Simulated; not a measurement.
# CaS (Oldhamite, Fm-3m): thermal expansion from first principles

Wanted: α(T), C_P(T) and B(T) of CaS (Oldhamite) in the quasi-harmonic approximation.

What experiment has found for this phase:
- heat capacity C_P per formula unit 47.4 J/mol/K near room temperature (given in “High-Throughput Prediction of Finite-Temperature Properties using the Quasi-Harmonic Approximation”, 2016, arXiv:1603.06924)

Program: an electronic-structure code. Level of theory: DFT RPBE, scalar-relativistic, plane waves, PAW. Results are calculated unless marked as measured.

The database entry behind the starting cell differs from later determinations by our own check (0.1 to 0.3 % short, probably kX units), so it need not match the best structure at ambient conditions.

## Step 1: Set-up

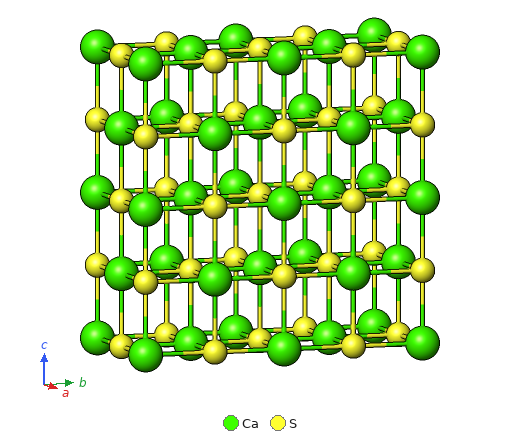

The starting structure, seen slightly off an axis (calcium green, sulfur yellow). 1×2×2 cells are drawn. This picture shows the conventional cell, with its axes. Some periodic images of atoms are drawn too.

## Step 2: A first coarse run

A cheap single point shows whether the cell is a metal or an insulator and how far it is from rest; that sets the k-mesh and the occupations of what follows.

File input.yaml:

```yaml
crystal:
  lattice:
    - [0.0, 2.843, 2.843]
    - [2.843, 0.0, 2.843]
    - [2.843, 2.843, 0.0]
  atoms:
    - { symbol: Ca, position: [0.0, 0.0, 0.0] }
    - { symbol: S, position: [0.5, 0.5, 0.5] }
kpoints:
  mp_grid: { grid: [6, 6, 6] }
hamiltonian:
  xc: rpbe
scf:
  occupations: { method: gaussian, width: 0.1 }
output:
  forces: true
  stress: true
  eigenvalues: true
```

The run is started by

```console
$ dft run input.yaml --threads 4 --pin off --max-ram 8192MiB --backend cpu --events-out ev --progress --plain --runs-dir out
```

Numbers of over 12 decimals in the logs are rounded to 6 here.

Output:

```text
Engine: dft, aarch64-unknown-linux-gnu
Pseudopotentials: kind: paw
Pseudopotential: Ca, paw, valence charge 10, recommended cutoff 420 eV (normal), Ca.paw
Pseudopotential: S, paw, valence charge 6, recommended cutoff 420 eV (normal), S.paw
Functional definition: RPBE
  parameter kappa = 0.804
  parameter beta = 0.066725
  exchange = rpbe_x(kappa = kappa, mu = beta*pi^2/3)
  correlation = pbe_c(beta = beta)
Crystal: 2 atoms, lattice volume = 45.958 Å³
Basis set: ecut = 420 eV, 893 PW (Γ), exchange–correlation on 54×54×54 points (8 copies of the dense FFT grid, shifted against one another)
Bands: 12, of which v1, the nominal top of the filled ones, is band 8 counted from 1 (7 counted from 0)
Symmetry: 48 space group operations
Space group: Fm-3m (ITA 225), of the structure as read, at distance tolerance 3.6e-5 Å
k-points: 16 of 216
Non-local potential: Ca, projectors of the file, l = 0: 3, l = 1: 2, l = 2: 2
Non-local potential: S, projectors of the file, l = 0: 2, l = 1: 2, l = 2: 2
PAW form: soft (Blöchl's): semilocal exchange-correlation on the pseudo side does not see the compensation charge
PAW frozen core: Ca, regenerated for the run's functional, and the local potential with it (the file was generated under x = pbe(κ = 0.804, μ = 0.219515), c = pbe(β = 0.066725))
PAW frozen core: S, regenerated for the run's functional, and the local potential with it (the file was generated under x = pbe(κ = 0.804, μ = 0.219515), c = pbe(β = 0.066725))
PAW one-centre angular grid: Ca, 110 points (default); XC on 64 Gauss nodes
PAW one-centre angular grid: S, 110 points (default); XC on 64 Gauss nodes
Initial density: superposition of atomic densities (neutral atoms: chi_scale 0, normalization atom), corrected by the library's trained network
Initial wavefunctions: pseudopotential atomic-orbital guess
Functional: x = rpbe, c = pbe(β = 0.066725)
SCF iter   1: F=—  HF=-2730.973805 eV  |F-HF|=—  |Δ(HF+E_count)|=         —  Δρ=2.38e-3  dr2=2.82e-3  ethr=1.77e-3  ⟨swp⟩=6.5  Hψ=1304  notcnv=0
preconditioner: auto → none  [insulator: Δε(μ)=2.495 eV  Ē_g=16.445 eV  σ=0.100 eV  W_gap=1.00  n_scr=14 (ndim 8)  ℏωp=20.5 eV  f_vac=0.000  D(μ)=0.00/eV (n_scr^D=0)  ε∞_Penn≈2.6]
SCF iter   2: F=—  HF=-2730.973730 eV  |F-HF|=—  |Δ(HF+E_count)|=   7.55e-5  Δρ=1.34e-3  dr2=5.21e-4  ethr=1.76e-5  ⟨swp⟩=2.1  Hψ=389  notcnv=0
SCF iter   3: F=—  HF=-2730.973721 eV  |F-HF|=—  |Δ(HF+E_count)|=   9.34e-6  Δρ=6.18e-4  dr2=1.04e-4  ethr=3.26e-6  ⟨swp⟩=2.5  Hψ=280  notcnv=0
SCF iter   4: F=—  HF=-2730.973762 eV  |F-HF|=—  |Δ(HF+E_count)|=   4.19e-5  Δρ=1.73e-4  dr2=1.44e-5  ethr=6.49e-7  ⟨swp⟩=1.0  Hψ=192  notcnv=0
SCF iter   5: F=—  HF=-2730.973817 eV  |F-HF|=—  |Δ(HF+E_count)|=   5.50e-5  Δρ=2.84e-5  dr2=6.10e-7  ethr=9.00e-8  ⟨swp⟩=2.4  Hψ=245  notcnv=0
SCF iter   6: F=-2730.973817 eV  HF=-2730.973817 eV  |F-HF|=1.72e-9  |Δ(HF+E_count)|=   4.41e-8  Δρ=2.67e-6  dr2=2.89e-9  ethr=6.25e-10  ⟨swp⟩=6.3  Hψ=997  notcnv=0
SCF 1 converged in 6 iterations: F = -2730.973817 eV  dr2 = 2.89e-9
  greatest PAW one-centre occupation: 0.995 electrons in one spin orbital (limit 2), on the Ca atom at site 0 (counted from 0), in its partial waves of l = 0
SCF converged after 6 iterations
Free energy (F): -2730.973817 eV
Harris-Foulkes:  -2730.973817 eV  (|F-HF|=1.72e-9)
Internal energy: -2730.973817 eV  (E = F + TS)
E sigma→0 (E₀):  -2730.973817 eV
Fermi energy:    7.359806 eV
--- Per-component energies (eV) ---
  E_band       = -132.525338
  E_kinetic    = 387.130890
  E_local      = -820.802295  (includes V_loc(G=0)·N_el)
  E_nonlocal   = 90.176861
  E_hartree    = 270.369609
  E_xc         = -237.038816
  E_vxc        = -261.212314  (∫ρ·V_xc dr)
  E_paw        = -1465.588160  (= ΣΔE_a)
  E_vpaw       = -68.556390  (= ΣTr[D̂ρ^β])
  E_aug_tail   = -0.000004  (compensation charges beyond the density's cutoff)
  E_ewald      = -955.134092
  E_core_change = -0.087810  (= ΣΔE_core)
  E_smearing   = -0.000000  (= −TS)
  E_closure    = 0.000000  (closes the sum)
  Σ components = -2730.973817   (vs F -2730.973817, Δ=0.00e0)
--- Forces (eV/Å), atoms counted from 1 ---
  atom   1  Ca    -0.00000000    -0.00000000    -0.00000000
  atom   2  S      0.00000000     0.00000000    -0.00000000
  max |Σ_I F_I| component: 4.47e-30 eV/Å
--- Stress (GPa, compression-positive) ---
        3.042161      -0.000000       0.000000
       -0.000000       3.042161      -0.000000
        0.000000      -0.000000       3.042161
  P = ⅓ Tr σ = 3.0422 GPa (30.422 kbar)
--- Band table (eV; the first three rows and the last of 16) ---
  k-point 0: bands = [... 4 lower, -5.1948, 6.1223, 6.1223, 6.1223, 10.3884, 10.3884, 10.3884, 10.5007]
  k-point 1: bands = [... 4 lower, -5.0106, 5.1050, 5.7606, 5.7606, 10.4197, 10.7741, 10.7741, 11.6369]
  k-point 2: bands = [... 4 lower, -4.6112, 3.6735, 5.2057, 5.2057, 10.7880, 11.6994, 11.6994, 12.9372]
  k-point 15: bands = [... 4 lower, -4.4887, 4.0860, 4.7376, 4.7586, 9.8996, 12.1117, 12.1278, 12.7240]
```

Run time: 0.36 s. Hardware: 4 threads of Arm Neoverse V2, shared host; peak memory 0.26 GiB; 0.87 s of CPU time.

The column dr2 measures how far the density is from self-consistency, as an energy; F and HF (Harris–Foulkes) agree once it is small.

Numbers from this step:

```
pressure          : 3.042 GPa
gap on the k-mesh : 2.475 eV
volume per atom   : 22.98 Å³
```

The start is under 3.0 GPa at this level and looks like an insulator or semiconductor on this mesh.

## Step 3: Finding the static equilibrium

The vibrations must be taken about the equilibrium of this functional, not about the starting cell, so the structure is relaxed.

input.yaml, the sections that differ from step 2:

```yaml
kpoints:
  mp_grid: { grid: [8, 8, 8] }
scf:
  occupations: { method: gaussian, width: 0.02 }
output:
  forces: true
  stress: true
  eigenvalues: true
  write_density: true
  write_potential: true
  elf: true
  volumetric_format: npy
relax:
  adjacent_minimum: "off"
  f_tol: 0.005
  max_steps: 80
  cell: { stress_tol: 0.05 }
# crystal, hamiltonian: as in step 2
```

Output:

```text
[...]
Crystal: 2 atoms, lattice volume = 45.958 Å³
Basis set: ecut = 420 eV, 893 PW (Γ), exchange–correlation on 54×54×54 points (8 copies of the dense FFT grid, shifted against one another)
Bands: 12, of which v1, the nominal top of the filled ones, is band 8 counted from 1 (7 counted from 0)
Symmetry: 48 space group operations
[...]
k-points: 29 of 512
[...]
SCF iter   1: F=—  HF=-2730.974345 eV  |F-HF|=—  |Δ(HF+E_count)|=         —  Δρ=2.37e-3  dr2=2.72e-3  ethr=1.77e-3  ⟨swp⟩=7.6  Hψ=2518  notcnv=0
[...]
SCF iter   6: F=-2730.974246 eV  HF=-2730.974246 eV  |F-HF|=3.00e-9  |Δ(HF+E_count)|=   2.95e-9  Δρ=2.25e-6  dr2=9.46e-10  ethr=3.83e-10  ⟨swp⟩=5.8  Hψ=1929  notcnv=0
SCF 1 converged in 6 iterations: F = -2730.974246 eV  dr2 = 9.46e-10
[...]
relax step   1: F+E_penalty+E_count = -2730.97424557 eV  Δ(F+E_penalty+E_count) = +0.000e0 eV  max|allowed force component| = 2.399e-30 eV/Å  Δτ_max = 0.0000 Å  P = +3.036 GPa  Ω = 45.958 Å³  (6 SCF iters, dr2 threshold 1.00e-7 eV, accepted)
Crystal: 2 atoms, lattice volume = 49.726 Å³
Basis set: ecut = 420 eV, 941 PW (Γ), exchange–correlation on 54×54×54 points (8 copies of the dense FFT grid, shifted against one another)
[...]
iter 1 solved again at ethr=4.82e-5 eV; its pass at ethr=3.10e-3 eV (dr2=7.72e-3 eV) is discarded
[...]
SCF iter   6: F=-2730.991432 eV  HF=-2730.991432 eV  |F-HF|=1.74e-8  |Δ(HF+E_count)|=   2.18e-6  Δρ=3.56e-6  dr2=8.64e-9  ethr=1.25e-9  ⟨swp⟩=10.2  Hψ=2603  notcnv=0
SCF 2 converged in 6 iterations: F = -2730.991432 eV  dr2 = 8.64e-9
relax step   2: F+E_penalty+E_count = -2730.99143233 eV  Δ(F+E_penalty+E_count) = -1.719e-2 eV  max|allowed force component| = 9.532e-31 eV/Å  Δτ_max = 0.0000 Å  P = -1.274 GPa  Ω = 49.726 Å³  energy of the carried Pulay correction = -1.951e-4 eV  (6 SCF iters, dr2 threshold 2.00e-7 eV, accepted)
Crystal: 2 atoms, lattice volume = 48.550 Å³
[...]
SCF iter   5: F=-2730.996647 eV  HF=-2730.996647 eV  |F-HF|=1.50e-7  |Δ(HF+E_count)|=   2.18e-6  Δρ=1.30e-5  dr2=1.06e-7  ethr=1.25e-9  ⟨swp⟩=6.4  Hψ=2080  notcnv=0
SCF 3 converged in 5 iterations: F = -2730.996647 eV  dr2 = 1.06e-7
relax step   3: F+E_penalty+E_count = -2730.99664681 eV  Δ(F+E_penalty+E_count) = -5.214e-3 eV  max|allowed force component| = 2.991e-30 eV/Å  Δτ_max = 0.0000 Å  P = -0.106 GPa  Ω = 48.550 Å³  energy of the carried Pulay correction = -1.358e-4 eV  (5 SCF iters, dr2 threshold 2.00e-7 eV, accepted)
[...]
relax step   4: F+E_penalty+E_count = -2730.99668523 eV  Δ(F+E_penalty+E_count) = -3.841e-5 eV  max|allowed force component| = 3.106e-30 eV/Å  Δτ_max = 0.0000 Å  P = -0.004 GPa  Ω = 48.454 Å³  energy of the carried Pulay correction = -1.309e-4 eV  (4 SCF iters, dr2 threshold 2.82e-8 eV, accepted)
Basis set: ecut = 420 eV, 941 PW (Γ), exchange–correlation on 60×60×60 points (8 copies of the dense FFT grid, shifted against one another)
[...]
SCF iter   1: F=—  HF=-2730.996818 eV  |F-HF|=—  |Δ(HF+E_count)|=         —  Δρ=5.33e-5  dr2=1.90e-7  ethr=6.72e-7  ⟨swp⟩=2.8  Hψ=3374  notcnv=0
eigensolver tolerance schedule: the retry pair's looser diagonalisation over-reported the residual by 563.74 of it (diagonalisation noise at 0.14 of the residual, at the tolerance the schedule requests for it); recorded, not acted on — ethr = c·dr2/N_el stays at c = 1.0e-1
[...]
SCF iter   2: F=—  HF=-2730.996826 eV  |F-HF|=—  |Δ(HF+E_count)|=   7.47e-6  Δρ=2.62e-5  dr2=4.90e-8  ethr=1.19e-9  ⟨swp⟩=2.0  Hψ=577  notcnv=0
[...]
SCF iter   7: F=-2730.996826 eV  HF=-2730.996826 eV  |F-HF|=0.00e0  |Δ(HF+E_count)|=  8.19e-12  Δρ=3.28e-8  dr2=5.95e-13  ethr=1.00e-12  ⟨swp⟩=5.4  Hψ=1257  notcnv=0
SCF 5 converged in 7 iterations: F = -2730.996826 eV  dr2 = 5.95e-13
relax step   5: F+E_penalty+E_count = -2730.99682611 eV  Δ(F+E_penalty+E_count) = -1.409e-4 eV  max|allowed force component| = 2.991e-30 eV/Å  Δτ_max = 0.0000 Å  P = -0.004 GPa  Ω = 48.454 Å³  stress off target by 3.58e-3 GPa  SCF on the basis re-selected at this cell (its energy is not comparable with the rows above)  (7 SCF iters)
basis re-selected at this cell: Δ(F+E_penalty+E_count) = -1.409e-4 eV, ΔP = +0.001 GPa vs the last step (what re-selecting the basis moved, of the pressure what is left beyond the Pulay correction that the steps carried, after the strain that the cell walked since its last selection, with what the two solves' SCF thresholds leave and, on support functions, any second-order correction that the steps lacked; it is no measure of the basis error at this ecutwfc). The dense FFT grid was sized anew with the basis: this SCF ran on 30×30×30 points, the steps before it on 27×27×27, so part of this shift can come from that change (see relax.cell in the input reference). [rest of the remark cut]
SCF converged after 7 iterations
Free energy (F): -2730.996826 eV
[...]
Internal energy: -2730.996826 eV  (E = F + TS)
E sigma→0 (E₀):  -2730.996826 eV
Fermi energy:    6.884431 eV
[...]
--- Stress (GPa, compression-positive) ---
       -0.003581      -0.000000      -0.000000
       -0.000000      -0.003581      -0.000000
        0.000000      -0.000000      -0.003581
  P = ⅓ Tr σ = -0.0036 GPa (-0.036 kbar)
--- Band table (eV; the first three rows and the last of 29) ---
  k-point 0: bands = [... 4 lower, -5.5571, 5.5912, 5.5912, 5.5912, 9.6495, 9.8565, 9.8565, 9.8565]
  k-point 1: bands = [... 4 lower, -5.4637, 4.9823, 5.3929, 5.3929, 9.8193, 10.0666, 10.0666, 10.4114]
  k-point 2: bands = [... 4 lower, -5.2272, 3.9003, 4.9950, 4.9950, 9.9493, 10.6007, 10.6007, 11.6623]
  k-point 28: bands = [... 4 lower, -4.8996, 3.9304, 3.9304, 4.1662, 10.4558, 10.4558, 11.5206, 11.8572]
--- Relaxed structure (4 steps of the walk, 4 accepted, 1 SCFs on fresh bases) ---
  F+E_penalty+E_count = -2730.99682611 eV   max|allowed force component| = 2.991e-30 eV/Å   (the final SCF, on the basis selected at the relaxed cell)
  cell:  # Å, volume = 48.4537 Å³
    - [0, 2.893559, 2.893559]
    - [2.893559, 0, 2.893559]
    - [2.893559, 2.893559, 0]
  atoms:
    - { symbol: Ca, position: [0, 0, 0] }
    - { symbol: S, position: [0.5, 0.5, 0.5] }
```

Run time: 2.1 s. Hardware: 4 threads; peak memory 0.3 GiB; 6.6 s of CPU time.

The steps of the relaxation:

```
step  energy less that of the first step (eV)  largest force component (eV/Å)  pressure (GPa)  volume (Å³)
   1                                   0.0000                          0.0000            3.04        45.96
   2                                  -0.0172                          0.0000           -1.27        49.73
   3                                  -0.0224                          0.0000           -0.11        48.55
   4                                  -0.0224                          0.0000            0.00        48.45
  5*                                  -0.0226                          0.0000            0.00        48.45
```

Relaxation steps marked * repeat the geometry before them on a plane-wave basis chosen anew for their cell, so energy and pressure can jump there.

The run keeps the 48 symmetry operations that it works with, so distortions that break them were not tested.

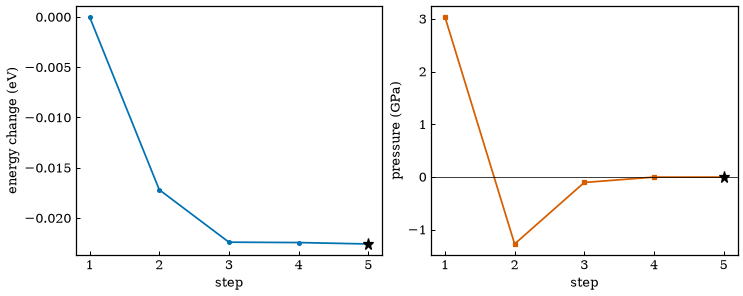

Energy and pressure along the relaxation. Stars mark steps on a basis chosen anew.

```
conventional cell, symmetrised  before  after  change
                         a (Å)   5.686  5.787  +1.8 %
                         b (Å)   5.686  5.787  +1.8 %
                         c (Å)   5.686  5.787  +1.8 %
              volume (Å³/atom)   22.98  24.23  +5.4 %
```

The relaxed structure:

```xyz
2
Lattice="0.0000 2.8936 2.8936 2.8936 0.0000 2.8936 2.8936 2.8936 0.0000" Properties=species:S:1:pos:R:3 pbc="T T T"
Ca    0.0000    0.0000    0.0000
S     2.8936    2.8936    2.8936
```

Numbers from this step:

```
pressure          : -0.003581 GPa
gap on the k-mesh : 2.586 eV
volume per atom   : 24.23 Å³
```

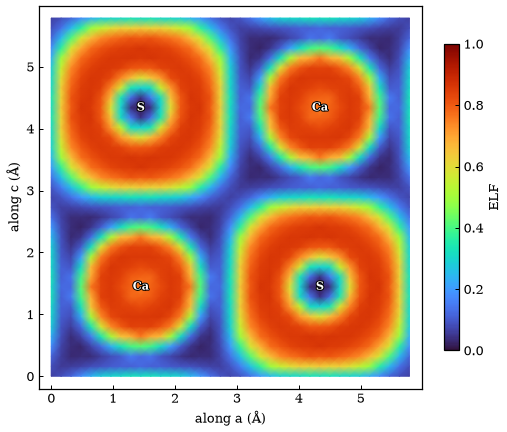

ELF in the ac plane of the conventional cell at fractional y = 0.000, with atoms of Ca and S within 0.2 Å of it. It is the smooth field of the valence electrons, not physical close to the nuclei. The map starts off the cell's origin, so that atoms lie inside it.

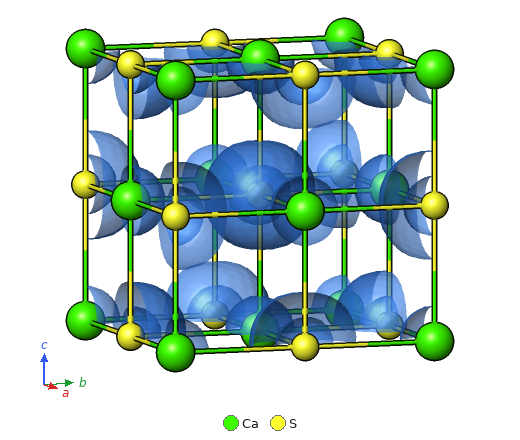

Surface of ELF = 0.79.

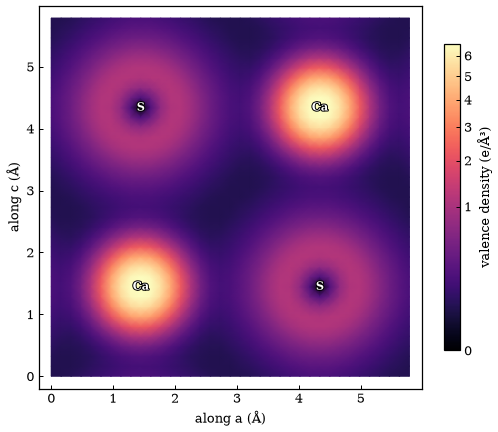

Valence density in the ac plane of the conventional cell at fractional y = 0.000, with atoms of Ca and S within 0.2 Å of it. It is the smooth field of the valence electrons, not physical close to the nuclei. The map starts off the cell's origin, so that atoms lie inside it. The colour scale is stretched toward low values.

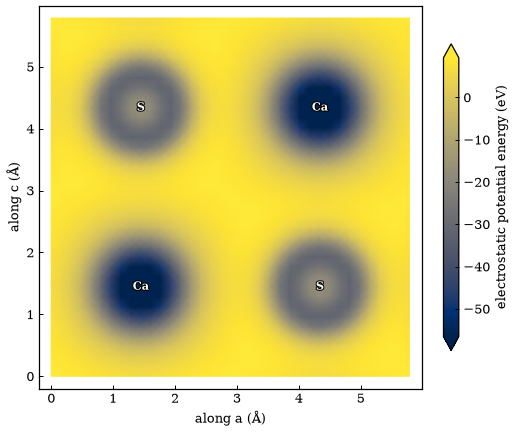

Electrostatic potential energy in the ac plane of the conventional cell at fractional y = 0.000, with atoms of Ca and S within 0.2 Å of it. With pseudopotentials it is smooth inside the atoms' cores, unlike the true potential. The map starts off the cell's origin, so that atoms lie inside it.

The relaxation ends with a pressure of 0.00 GPa.

## Step 4: Relaxing to small residual forces and stress

The relaxation is repeated with tighter thresholds on force and stress, since phonons are sensitive to what is left; a change of mesh or smearing in the input moves the cell too.

File input.yaml:

```yaml
crystal:
  lattice:
    - [0.0, 2.893559135, 2.893559135]
    - [2.893559135, 0.0, 2.893559135]
    - [2.893559135, 2.893559135, 0.0]
  atoms:
    - { symbol: Ca, position: [0.0, 0.0, 0.0] }
    - { symbol: S, position: [0.5, 0.5, 0.5] }
kpoints:
  mp_grid: { grid: [8, 8, 8] }
hamiltonian:
  xc: rpbe
scf:
  occupations: { method: fixed }
output:
  forces: true
  stress: true
  eigenvalues: true
relax:
  adjacent_minimum: "off"
  f_tol: 0.001
  max_steps: 60
  cell: { stress_tol: 0.01 }
```

Output:

```text
[...]
Crystal: 2 atoms, lattice volume = 48.454 Å³
Basis set: ecut = 420 eV, 941 PW (Γ), exchange–correlation on 60×60×60 points (8 copies of the dense FFT grid, shifted against one another)
Bands: 12, of which v1, the nominal top of the filled ones, is band 8 counted from 1 (7 counted from 0)
Symmetry: 48 space group operations
[...]
k-points: 29 of 512
[...]
k-point 28: bands = [... 4 lower, -4.8996, 3.9304, 3.9304, 4.1662, 10.4558, 10.4558, 11.5206, 11.8572]
--- Relaxed structure (1 steps of the walk, 1 accepted, 1 SCFs on fresh bases) ---
[...]
cell:  # Å, volume = 48.4537 Å³
    - [0.0, 2.893559135, 2.893559135]
    - [2.893559135, 0.0, 2.893559135]
    - [2.893559135, 2.893559135, 0.0]
  atoms:
    - { symbol: Ca, position: [0.0, 0.0, 0.0] }
    - { symbol: S, position: [0.5, 0.5, 0.5] }
[key lines of the parts left out:]
SCF converged after 9 iterations
Free energy (F): -2730.996826 eV
Fermi energy:    5.591233 eV
P = ⅓ Tr σ = -0.0036 GPa (-0.036 kbar)
```

The job ended after 0.94 s (4 threads; peak memory 0.3 GiB).

Little changed from the start: no atom moved by 0.005 Å and no cell edge by 0.1 %.

Numbers from this step:

- pressure: -0.003580 GPa

The residual pressure is -0.0036 GPa, small enough for phonons.

## Step 5: An input with a fault

This input was changed on purpose, to see how the program answers.

input.yaml, the sections that differ from step 4:

```yaml
scf:
  occupations: { method: fixed }
  max_iter: 80
output:
  eigenvalues: true
phonons:
  supercell: [2, 2, 2]
  qmesh: [4, 4, 4]
  thermal_expansion: {}
# crystal, kpoints, hamiltonian: as in step 4
# relax: removed
```

Output:

```text
Error: invalid value for `phonons.qmesh`: set beside supercell — each asks for the run's force constants: supercell solves them in one diagonal repeat, and qmesh at the wavevectors of a mesh, each in its own smallest supercell; remove one of the two (the mesh that the density of states and the thermodynamic sums are integrated on is interpolated_qmesh)
```

Elapsed: 0.03 s, on 4 threads; peak memory 0.029 GiB.

The input was rejected at the start.

The program's message: “Error: invalid value for `phonons.qmesh`: set beside supercell — each asks for the run's force constants: supercell solves them in one diagonal repeat, and qmesh at the wavevectors of a mesh, each in …”

The fault put into the input: a supercell and a q mesh together.

[end of part 1 of 2]

[Logs are printed without paths, hosts, clocks, repeated set-up lines and the standing remarks that a program may print on its own settings, such as how far it seeks lower states.]

[Hosts, paths, dates, database ids (printed as entryN), source tags and the programs' standing remarks are cut or masked in the printed files.]

[A step with changed settings may run another functional than the one named; its input shows which.]
